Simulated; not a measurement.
# Relaxation around a P vacancy in NaP

A P vacancy in NaP, a crystal with space group P2₁2₁2₁: neutral, in a supercell of 63 atoms whose total spin moment was set to 1 μB. The atoms were relaxed with PBEsol.

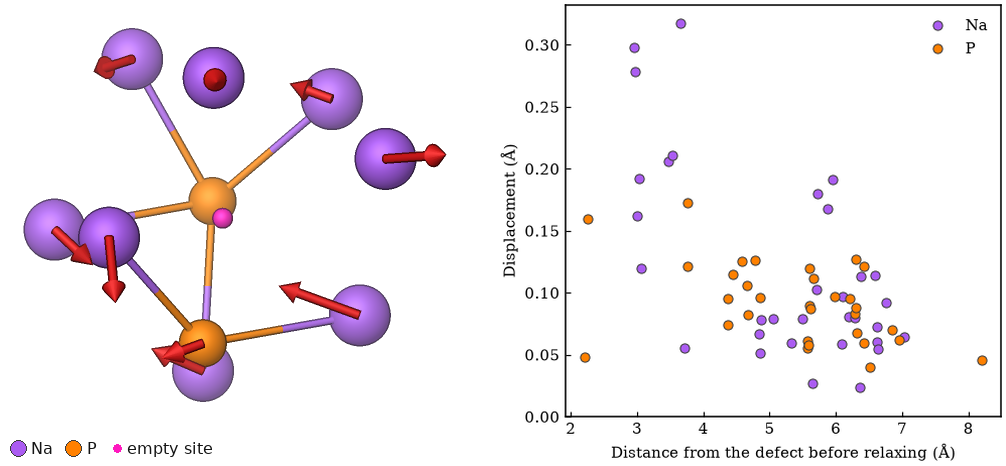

Left: the surroundings of the defect before relaxing, with arrows 5 times as long as the displacements. Right: how far each atom moves.

The nearest neighbours of the empty site are two P. Some of them move toward it and others away: P from 2.21–2.25 Å to 2.17–2.34 Å. The largest displacement is 0.32 Å; beyond 5.6 Å, half the shortest distance between a defect and its periodic image, no atom moves by more than 0.20 Å.

Cost of the run (relaxation of atoms, PBEsol, spin-polarised, Na32P31, 63 atoms, k-mesh 1×1×1, cutoff 420 eV): 83 s of wall time on 4 threads of Arm Neoverse V2, shared host.
